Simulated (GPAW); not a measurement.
Consider CaCl2 (Fm-3m).

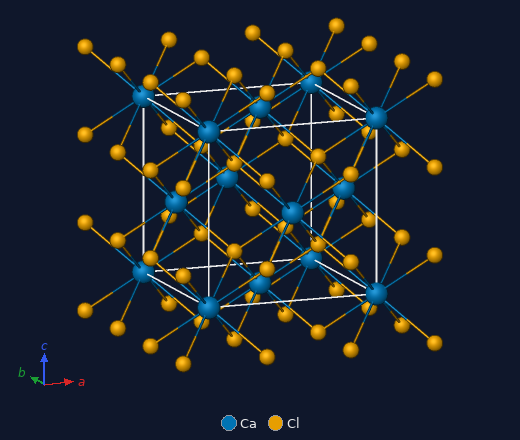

The structure (calcium blue, chlorine orange). Some periodic images of atoms are drawn too.

```xyz
3
Lattice="0.0000 3.3550 3.3550 3.3550 0.0000 3.3550 3.3550 3.3550 0.0000" Properties=species:S:1:pos:R:3 pbc="T T T"
Ca    0.0000    0.0000    0.0000
Cl    5.0325    5.0325    5.0325
Cl    1.6775    1.6775    1.6775
```

Absorber: atom 2, with 4 Ca at 2.91 Å (tetrahedral, site symmetry -43m). Method: GPAW, LDA, full core hole (charged cell), 12-atom cell with 6.7 Å between holes, 4×4×4 k points, dipole transitions, Gaussian full width 0.9 eV up to 4 eV, rising linearly to 3.5 eV at 25 eV.

Question: Predict the near-edge structure at the Cl K edge.

Main maxima up to 24 eV above the zero (height): 1.8 eV (2.62), 3.5 eV (1.51), 5.7 eV (1.12), 7.8 eV (1.27) and 18.3 eV (1.27). A K edge sees empty p states on the absorber. The total-energy difference plus the lowest empty eigenvalue puts the zero at 2827.41 eV. One term is added: -17.80 eV, since the hole is spin-paired here and a spin-polarised one costs that much less in the free atom (computed apart). The photon energy is then 2809.61 eV. The functional and the charged cell's background leave an error in such absolute values: in the free atom LDA prices this hole 9.7 eV below PBE (computed apart), and PBE is itself good to a few eV.

The Cl K spectrum (energy from the lowest empty level; intensity scaled to a mean of 1 over the first 20 eV):

```csv
E (eV),intensity
-2.0,0.00
-0.5,0.01
1.0,0.85
2.5,1.14
4.0,1.02
5.5,1.09
7.0,1.03
8.5,1.05
10.0,0.75
11.5,0.57
13.0,0.72
14.5,0.83
16.0,1.03
17.5,1.22
19.0,1.23
20.5,0.98
22.0,0.96
23.5,0.94
25.0,0.79
26.5,0.73
28.0,0.79
```

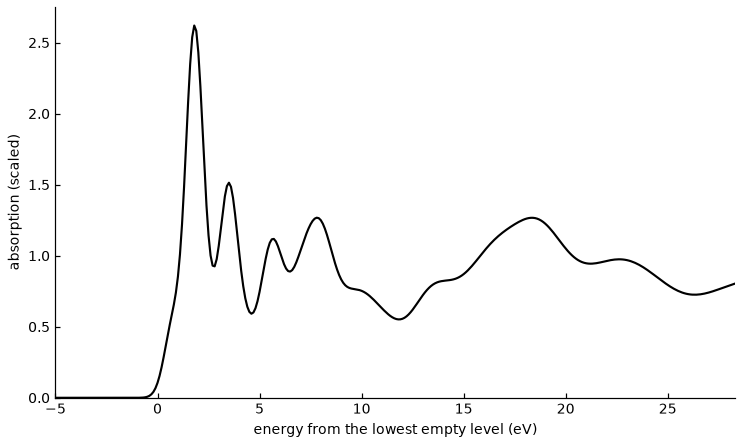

The Cl K edge.

The mesh is coarse (0.23 Å⁻¹ between points), so small maxima may be mesh ripples. Lifetime broadening is put in by hand, and intensities beyond about 20 eV depend on it and on the partial waves. The structure is a computed Materials Project entry and may be a hypothetical form.

Run times and hardware (GPAW, LDA, CaCl2, cutoff 430 eV), all on 4 MPI ranks of Intel Xeon Platinum 8488C (Sapphire Rapids), shared host:

| run | atoms | k-mesh | spectrum's k-mesh | empty bands | core hole | wall time |
| --- | --- | --- | --- | --- | --- | --- |
| SCF | 3 | 7×7×7 | – | – | – | 5.3 s |
| core-level spectrum | 12 | 3×3×3 | 4×4×4 | 182 | FCH | 91 s |

[Banner, clock and machine lines of the logs are left out without a mark of their own.]

[Logs are printed without paths, hosts, clocks, repeated set-up lines and the standing remarks that a program may print on its own settings, such as how far it seeks lower states.]

[Hosts, paths, dates, database ids (printed as entryN), source tags and the programs' standing remarks are cut or masked in the printed files.]

[Lists of maxima count a maximum above −3 eV only where it reaches 4 % of the highest in the window and stands out from its surroundings by 2 % of it (1.5 % where it reaches 55 %); shoulders and weaker maxima are passed over, and of the rest the first, up to two pre-edge ones and the few strongest are named.]
